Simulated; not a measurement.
Zr15SiO32: single-point calculation (part 1 of 2)

System: Zr15SiO32 (defect cell, 48 atoms in the cell).
Method: DFT PBE, scalar-relativistic, plane waves, PAW, spin-polarised.

The structure derives from a Materials Project entry.

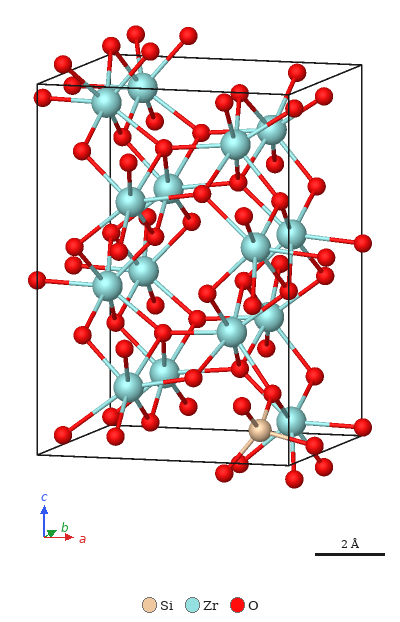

Fig. 1: The input geometry (ball-and-stick view of the cell of the calculation, seen slightly off an axis; bonded neighbours outside the cell are drawn too).

**The input**
```yaml
crystal:
  lattice:
    - [7.666092, 0.0, 0.0]
    - [0.0, 6.895578, 0.0]
    - [0.0, 0.0, 10.851681]
  atoms:
    - { symbol: Si, position: [0.8494787731, 0.1251821061, 0.0805715669] }
    - { symbol: Zr, position: [0.8324814085, 0.1251776609, 0.5729916411] }
    - { symbol: Zr, position: [0.82912938, 0.6251796929, 0.0629186012] }
    - { symbol: Zr, position: [0.8298791976, 0.6251761861, 0.5680805084] }
    - { symbol: Zr, position: [0.3267053831, 0.1251776467, 0.1814737152] }
    - { symbol: Zr, position: [0.3351611404, 0.1251770677, 0.681653384] }
    - { symbol: Zr, position: [0.3254549942, 0.6251764801, 0.1797549307] }
    - { symbol: Zr, position: [0.3411279511, 0.6251766032, 0.6776591215] }
    - { symbol: Zr, position: [0.6661568999, 0.3703240898, 0.3201160592] }
    - { symbol: Zr, position: [0.6785918585, 0.3771655044, 0.8258285271] }
    - { symbol: Zr, position: [0.6661520381, 0.880045917, 0.3201174422] }
    - { symbol: Zr, position: [0.6785912513, 0.8731973659, 0.8258262463] }
    - { symbol: Zr, position: [0.1698192321, 0.3771024854, 0.429832788] }
    - { symbol: Zr, position: [0.1657349709, 0.3772645661, 0.9244349991] }
    - { symbol: Zr, position: [0.1698177519, 0.8732610878, 0.4298318777] }
    - { symbol: Zr, position: [0.1657327971, 0.873114446, 0.9244356651] }
    - { symbol: O, position: [0.0657833414, 0.1251788813, 0.0450760979] }
    - { symbol: O, position: [0.1118495777, 0.1251820763, 0.5540702083] }
    - { symbol: O, position: [0.1129626441, 0.6251812515, 0.0559751378] }
    - { symbol: O, position: [0.1129433936, 0.6251798857, 0.5518671829] }
    - { symbol: O, position: [0.3438509257, 0.3640003856, 0.0684270588] }
    - { symbol: O, position: [0.3600729202, 0.3745785185, 0.5685008492] }
    - { symbol: O, position: [0.3438494532, 0.8863567785, 0.0684279517] }
    - { symbol: O, position: [0.3600705336, 0.8757791567, 0.5685016642] }
    - { symbol: O, position: [0.8376875325, 0.3342177613, 0.1622426466] }
    - { symbol: O, position: [0.857177185, 0.3759976249, 0.6784141902] }
    - { symbol: O, position: [0.8376830112, 0.9161396287, 0.1622395523] }
    - { symbol: O, position: [0.8571783004, 0.874360582, 0.678412179] }
    - { symbol: O, position: [0.5843856722, 0.1251807379, 0.2138669681] }
    - { symbol: O, position: [0.6189098538, 0.1251809054, 0.7114631924] }
    - { symbol: O, position: [0.6242920737, 0.625178636, 0.200010336] }
    - { symbol: O, position: [0.6178377105, 0.6251830367, 0.7022346979] }
    - { symbol: O, position: [0.3869989293, 0.3900591362, 0.3084847216] }
    - { symbol: O, position: [0.396561545, 0.3682796439, 0.80893147] }
    - { symbol: O, position: [0.3869972194, 0.8603016155, 0.3084826404] }
    - { symbol: O, position: [0.3965621516, 0.8820827545, 0.8089347027] }
    - { symbol: O, position: [0.14364944, 0.1251822774, 0.3168610368] }
    - { symbol: O, position: [0.1413941328, 0.125182243, 0.8130262363] }
    - { symbol: O, position: [0.1300644383, 0.6251823388, 0.3101554092] }
    - { symbol: O, position: [0.1571932197, 0.6251850858, 0.8113384664] }
    - { symbol: O, position: [0.6395840495, 0.1251806945, 0.4429743141] }
    - { symbol: O, position: [0.7069642358, 0.1251840967, 0.960453512] }
    - { symbol: O, position: [0.6396413818, 0.6251814185, 0.4374879985] }
    - { symbol: O, position: [0.6234156829, 0.6251816207, 0.9429836388] }
    - { symbol: O, position: [0.8907972652, 0.3746746697, 0.4376230726] }
    - { symbol: O, position: [0.8996579079, 0.4215998024, 0.9261589745] }
    - { symbol: O, position: [0.8907977362, 0.8756858422, 0.4376195696] }
    - { symbol: O, position: [0.8996579769, 0.8287594512, 0.9261540309] }
magnetization:
  spin_polarized: true
basis:
  ecutwfc: 420
  fft_grid_basis: typed
kpoints:
  mp_grid: { grid: [2, 2, 1] }
hamiltonian:
  xc: pbe
  pseudopotentials: { kind: paw }
scf:
  occupations: { method: gaussian, width: 0.05 }
  n_extra_bands: 18
output:
  forces: true
  stress: false
  eigenvalues: true
  bader: false
  write_density: false
  volumetric_format: npy
  populations: true
  band_densities: [{ e_range: [-2.57, -1.96] }, { e_range: [1.96, 2.57] }]
  dos:
    e_range: [-30, 8]
    de: 0.02
    method: { smearing: { sigma: 0.03, scheme: gaussian } }
    projected: { site_lists: { O: [O], Si: [Si], Zr: [Zr] } }
checkpoint:
  read: start.run
  write: ck
  compress: false
  write_wavefunctions: false
  write_every: 100000
```

Hardware: 4 threads of Arm Neoverse V1, 24 GiB of memory available, shared host.

Command:
```bash
dft run input.yaml --threads 4 --pin off --max-ram 10240MiB --backend cpu --events-out ev --progress --plain --runs-dir out
```

**Output**
```
Warning: the atoms were moved onto the symmetric positions of the space group found under crystal.symmetry.tolerance 1.0e-5 (fractional; no operation is sought that the atoms, as they stand in a round, miss by more than twice it, and no atom is moved by as much as it), and the run uses the moved positions. Before a round's move an operation carried an atom to 1.22e-4 Å from where it should land, the largest such distance. Atom 13 (counting from 0) moved farthest, by 6.09e-5 Å; the longest move in fractions of the cell, of whichever atom, is 0.87 of the tolerance, in 1 round. To run the atoms as typed, lower crystal.symmetry.tolerance until the operations that they miss are no longer found, or set crystal.symmetry.detect: false (a key that needs symmetry detection or time reversal refuses this as the deck is read). The positions used, in the order of the run's atom list: position: [0.8494787731, 0.12518078008541667, 0.0805715669]; position: [0.8324814085, 0.12518078008541667, 0.5729916411]; position: [0.82912938, 0.6251807800854167, 0.0629186012]; position: [0.8298791976, 0.6251807800854167, 0.5680805084]; position: [0.3267053831, 0.12518078008541667, 0.1814737152]; position: [0.3351611404, 0.12518078008541667, 0.681653384]; position: [0.3254549942, 0.6251807800854167, 0.1797549307]; position: [0.3411279511, 0.6251807800854167, 0.6776591215]; position: [0.6661544690000001, 0.37031986648541665, 0.3201167507]; position: [0.6785915549, 0.3771648493354167, 0.8258273867]; position: [0.6661544690000001, 0.8800416936854167, 0.3201167507]; position: [0.6785915549, 0.8731967108354167, 0.8258273867]; position: [0.169818492, 0.3771014788854167, 0.42983233285]; position: [0.165733884, 0.3772558401354167, 0.9244353321000001]; position: [0.169818492, 0.8732600812854167, 0.42983233285]; position: [0.165733884, 0.8731057200354166, 0.9244353321000001]; position: [0.0657833414, 0.12518078008541667, 0.0450760979]; position: [0.1118495777, 0.12518078008541667, 0.5540702083]; position: [0.1129626441, 0.6251807800854167, 0.0559751378]; position: [0.1129433936, 0.6251807800854167, 0.5518671829]; position: [0.34385018945, 0.36400258363541665, 0.06842750524999999]; position: [0.3600717269, 0.3745804609854167, 0.5685012567000001]; position: [0.34385018945, 0.8863589765354167, 0.06842750524999999]; position: [0.3600717269, 0.8757810991854167, 0.5685012567000001]; position: [0.8376852718500001, 0.3342198463854167, 0.16224109945]; position: [0.8571777427, 0.37599930153541666, 0.6784131846]; position: [0.8376852718500001, 0.9161417137854166, 0.16224109945]; position: [0.8571777427, 0.8743622586354167, 0.6784131846]; position: [0.5843856722, 0.12518078008541667, 0.2138669681]; position: [0.6189098538, 0.12518078008541667, 0.7114631924]; position: [0.6242920737, 0.6251807800854167, 0.200010336]; position: [0.6178377105, 0.6251807800854167, 0.7022346979]; position: [0.38699807435, 0.3900595404354167, 0.308483681]; position: [0.3965618483, 0.3682792247854167, 0.8089330863499999]; position: [0.38699807435, 0.8603020197354166, 0.308483681]; position: [0.3965618483, 0.8820823353854167, 0.8089330863499999]; position: [0.14364944, 0.12518078008541667, 0.3168610368]; position: [0.1413941328, 0.12518078008541667, 0.8130262363]; position: [0.1300644383, 0.6251807800854167, 0.3101554092]; position: [0.1571932197, 0.6251807800854167, 0.8113384664]; position: [0.6395840495, 0.12518078008541667, 0.4429743141]; position: [0.7069642358, 0.12518078008541667, 0.960453512]; position: [0.6396413818, 0.6251807800854167, 0.4374879985]; position: [0.6234156829, 0.6251807800854167, 0.9429836388]; position: [0.8907975007, 0.3746751938354167, 0.43762132109999996]; position: [0.8996579424, 0.42160095568541667, 0.9261565027]; position: [0.8907975007, 0.8756863663354166, 0.43762132109999996]; position: [0.8996579424, 0.8287606044854167, 0.9261565027];
Warning: checkpoint.read: spin seed differs: saved 1c7e40f70280…, current 083a080d8c0e…; the loaded state replaces the seed-built initial guess (but the starting_ns of a DFT+U solve that opens without the state's occupation matrices), so the run may converge into the producing seed's basin, or, where the symmetry group that follows from this deck's starting moments and starting_ns does not hold the saved magnetisation, lose that magnetisation at its first build. Where atoms have moved since the state was saved, this difference can also decide whether moments are moved with them. A self-consistent run of this deck without the state starts from its starting moments and, under a DFT+U term, its starting_ns
scf.n_extra_bands = 18 over 188 filled bands (N_el = 376.0): the run solves 206 bands
Engine: dft, aarch64-unknown-linux-gnu
Pseudopotentials: kind: paw
Pseudopotential: Si, paw, valence charge 4, recommended cutoff 420 eV (normal), Si.paw
Pseudopotential: Zr, paw, valence charge 12, recommended cutoff 420 eV (normal), Zr.paw
Pseudopotential: O, paw, valence charge 6, recommended cutoff 420 eV (normal), O.paw
Functional definition: PBE
  parameter kappa = 0.804
  parameter beta = 0.06672455060314922
  exchange = pbe_x(kappa = kappa, mu = beta*pi^2/3)
  correlation = pbe_c(beta = beta)
Crystal: 48 atoms, lattice volume = 573.643 Å³
Basis set: ecut = 420 eV, 11187 PW (Γ), exchange–correlation on 108×96×150 points (8 copies of the dense FFT grid, shifted against one another)
Bands: 206, of which v1, the nominal top of the filled ones, is band 188 counted from 1 (187 counted from 0)
Symmetry: 2 space group operations
Space group: Pm (ITA 6), of the structure as read, at distance tolerance 8.3e-5 Å
k-points: 4
Non-local potential: Si, projectors of the file, l = 0: 2, l = 1: 2, l = 2: 2
Non-local potential: Zr, projectors of the file, l = 0: 3, l = 1: 2, l = 2: 2, l = 3: 2
Non-local potential: O, projectors of the file, l = 0: 2, l = 1: 2, l = 2: 1
PAW form: soft (Blöchl's): semilocal exchange-correlation on the pseudo side does not see the compensation charge
PAW one-centre angular grid: Si, 110 points (default); XC on 64 Gauss nodes
PAW one-centre angular grid: Zr, 590 points (default); XC on 64 Gauss nodes
PAW one-centre angular grid: O, 110 points (default); XC on 64 Gauss nodes
Initial density: read from a saved state, or passed on in memory by an earlier SCF of this step, an earlier step, the calling program or the single point that the run made first
Stability of the state it starts from, as read at its close in the collinear treatment: not read negative (Ritz values of 1 − χ₀K, real part plus size of imaginary part, from 0.96 to 0.97, by its mixing steps under the symmetry group of the SCF that read it); its run was given moments
Initial wavefunctions: pseudopotential atomic-orbital guess
Functional: x = pbe(κ = 0.804, μ = 0.2195149727645171), c = pbe(β = 0.06672455060314922)
iter 1 solved again at ethr=6.27e-8 eV; its pass at ethr=3.10e-3 eV (dr2=2.36e-4 eV) is discarded
SCF iter   1: F=—  HF=-81631.596178 eV  |F-HF|=—  |Δ(HF+E_count)|=         —  Δρ=1.55e-6 (↑1.55e-6 ↓1.55e-6)  dr2=6.04e-8  dr2_m=1.34e-12  M=0.000 μB ∫|m|=0.000 μB  β_m=0.30  ethr=6.27e-8  ⟨swp⟩=4.0  Hψ=12022  notcnv=0
preconditioner: auto → Resta (q_TF=auto, 2.543 Å⁻¹)  ε∞=4.4  [insulator: Δε(μ)=3.948 eV  Ē_g=15.593 eV  σ=0.050 eV  W_gap=1.00  n_scr=158 (ndim 8)  ℏωp=28.8 eV  f_vac=0.041  D(μ)=0.00/eV (n_scr^D=0)  ε∞_Penn≈4.4]
spin=Collinear: Resta preconditioning applied to the charge; magnetization (m = ρ↑ − ρ↓) channel mixes plain (no charge-response kernel on spin).
SCF iter   2: F=—  HF=-81631.596388 eV  |F-HF|=—  |Δ(HF+E_count)|=   2.10e-4  Δρ=8.22e-7 (↑8.22e-7 ↓8.21e-7)  dr2=2.44e-8  dr2_m=8.46e-13  M=0.000 μB ∫|m|=0.000 μB  β_m=0.43  ethr=1.61e-11  ⟨swp⟩=8.5  Hψ=6046  notcnv=0
SCF iter   3: F=-81631.596388 eV  HF=-81631.596388 eV  |F-HF|=7.19e-9  |Δ(HF+E_count)|=   1.08e-8  Δρ=5.13e-7 (↑5.13e-7 ↓5.12e-7)  dr2=1.06e-8  dr2_m=2.97e-13  M=0.000 μB ∫|m|=0.000 μB  ethr=6.48e-12  ⟨swp⟩=1.0  Hψ=4084  notcnv=0
SCF 1 converged in 3 iterations: F = -81631.596388 eV  dr2 = 1.06e-8
  greatest PAW one-centre occupation: 0.995 electrons in one spin orbital (limit 2), on the Zr atom at site 4 (counted from 0), in its partial waves of l = 0
NSCF: frozen V_eff on 4 k-points
SCF converged after 3 iterations
Magnetization: 0.0000 μB (188.0000 up, 188.0000 down)
Absolute magnetization: 0.0000 μB (∫|ρ↑−ρ↓|, with the PAW one-centre terms)
Spin contamination: 0.0000 ħ² per cell (⟨S²⟩ above its minimum at these occupations)
Per-site moments (μB) at R_I (Å): [(-1.0301365801309916e-8, 0.6989873428987189), (3.6594096007889803e-9, 0.8430974040378597), (-3.7211917361539013e-9, 0.8434474357030455), (3.4280606306095613e-9, 0.838824927273734), (-5.057259197551737e-9, 0.8276538320101382), (2.2481599434943843e-9, 0.8492794026066536), (2.5665049586397502e-9, 0.8499960286631041), (2.5283382529574377e-9, 0.8344991731580111), (-7.542778125502965e-9, 0.882758706661266), (-3.12619092069721e-10, 0.8404582340896393), (-7.542778172684071e-9, 0.8827587066612658), (-3.1261916519979985e-10, 0.8404582340896393), (2.768888031857275e-9, 0.8644721358513296), (3.5399788598606935e-10, 0.8508391330619341), (2.768887945227505e-9, 0.8644721358513296), (3.5399780169692555e-10, 0.8508391330619341), (5.5062044104914766e-8, 0.7022236331234081), (-7.4184204699813755e-9, 0.887486501535484), (-9.355177326730676e-9, 0.8709351058106687), (-8.099413152356224e-9, 0.8980608069418782), (-5.29204823462612e-9, 0.8488050172965472), (-5.705012205449594e-9, 0.8644721358513296), (-5.292048297881647e-9, 0.8488050172965471), (-5.705012355953378e-9, 0.8644721358513296), (6.103329379739799e-8, 0.6989873428987189), (-7.225721160226353e-9, 0.8589400995364149), (6.103329387914061e-8, 0.6989873428987189), (-7.2257210690749546e-9, 0.8589400995364148), (7.636385941912657e-8, 0.8276538320101382), (-9.4911748960277e-9, 0.9007897645172174), (-5.887260992216437e-9, 0.8922811168704078), (-1.1715391810545461e-8, 0.8819169853974825), (-9.912612644054155e-9, 0.8764045198071643), (-8.279697093600945e-9, 0.8948615303079421), (-9.912612608402145e-9, 0.8764045198071643), (-8.27969694490627e-9, 0.8948615303079421), (-3.072089814758273e-9, 0.8380765004222089), (-2.963347155057338e-9, 0.8492794026066536), (-3.2412002728015136e-9, 0.8499960286631041), (-7.304402590076045e-9, 0.8344991731580111), (-1.002981255008367e-8, 0.8430974040378597), (5.807690382720035e-8, 0.7015760750383618), (-7.862020322449155e-9, 0.838824927273734), (-2.526894856262766e-9, 0.8434474357030455), (-8.847633511048772e-9, 0.883053316256103), (-1.2926343166776706e-8, 0.8404582340896393), (-8.847633465170071e-9, 0.883053316256103), (-1.2926343200939233e-8, 0.8404582340896393)]
Free energy (F): -81631.596388 eV
Harris-Foulkes:  -81631.596388 eV  (|F-HF|=7.19e-9)
Internal energy: -81631.596388 eV  (E = F + TS)
E sigma→0 (E₀):  -81631.596388 eV
Fermi energy:    11.792571 eV
--- Per-component energies (eV) ---
  E_band       = -1560.742577
  E_kinetic    = 10707.719498
  E_local      = -21142.917087  (includes V_loc(G=0)·N_el)
  E_nonlocal   = 2691.379915
  E_hartree    = 7241.010475
  E_xc         = -4879.250893
  E_vxc        = -5973.172602  (∫ρ·V_xc dr)
  E_paw        = -49863.699476  (= ΣΔE_a)
  E_vpaw       = -2325.851332  (= ΣTr[D̂ρ^β])
  E_aug_tail   = 0.079611  (compensation charges beyond the density's cutoff)
  E_ewald      = -26385.918431
  E_smearing   = -0.000000  (= −TS)
  E_closure    = -0.000000  (closes the sum)
  Σ components = -81631.596388   (vs F -81631.596388, Δ=0.00e0)
```

Time and hardware: the run behind this (48 atoms in its input, 3 SCF iterations) needed 3.9 min of wall time on 4 threads of Arm Neoverse V1. The machine was shared with other jobs. The program was a development build.
